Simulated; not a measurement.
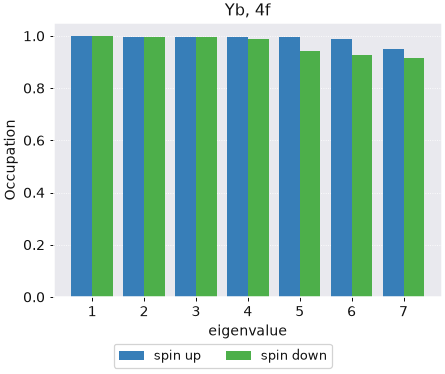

Eigenvalues of the local occupation matrix of the f shell (Löwdin-orthogonalised atomic projectors).

System: LaYbAl₄Si₄ (alloy), 20 atoms in the cell.

```
Al Si Yb La
1.0
     0.00000    0.00000   -6.75646
     4.17020   -7.22300    0.00000
    -8.34040    0.00000    0.00000
Al Si Yb La
8 8 2 2
Direct
  0.64830 0.33144 0.16866
  0.63738 0.83253 0.16596
  0.64305 0.33266 0.66603
  0.64258 0.83420 0.67225
  0.35707 0.16742 0.33047
  0.35498 0.67241 0.33506
  0.35849 0.16577 0.83062
  0.35286 0.66341 0.83426
  0.25083 0.33529 0.16792
  0.25290 0.83439 0.16624
  0.24791 0.33447 0.66436
  0.25053 0.83199 0.66679
  0.75527 0.16552 0.33114
  0.74895 0.66949 0.33672
  0.75235 0.16838 0.83414
  0.74863 0.66282 0.82958
  0.00134 0.49744 0.49877
  0.99964 0.00651 0.50512
  0.00459 0.50605 0.00370
  0.00065 0.99974 0.99694
```

Level of theory: DFT PBEsol, scalar-relativistic, plane waves, PAW, spin-polarised, one k point, Γ, 420 eV cutoff, Gaussian smearing of 0.05 eV.

**What configuration do these occupations show?**

Counting eigenvalues over 0.6 as filled, Yb has 14 filled f states (f¹⁴), 7 up and 7 down; the eigenvalues sum to 13.7.

The run may have settled in a state above the lowest, so this need not be the ground state. The atoms aren't at rest in this cell (largest force 1.3 eV/Å), so the relaxed material can differ. The k mesh is coarse for this system. Spin-orbit coupling is left out, which matters for Yb. Open shells can settle in several states, and this one need not be the lowest.

Cost: the PBEsol single point behind this (20 atoms in its input) took 4.7 s of wall time on 8 threads of Arm Neoverse V1, with a peak memory of 0.7 GiB. The command was `dft run input.yaml --threads 8 --pin off --max-ram 14336MiB --backend cpu --events-out ev --progress --plain --runs-dir out`. The host was shared, so the time is rough. The program was a development build.
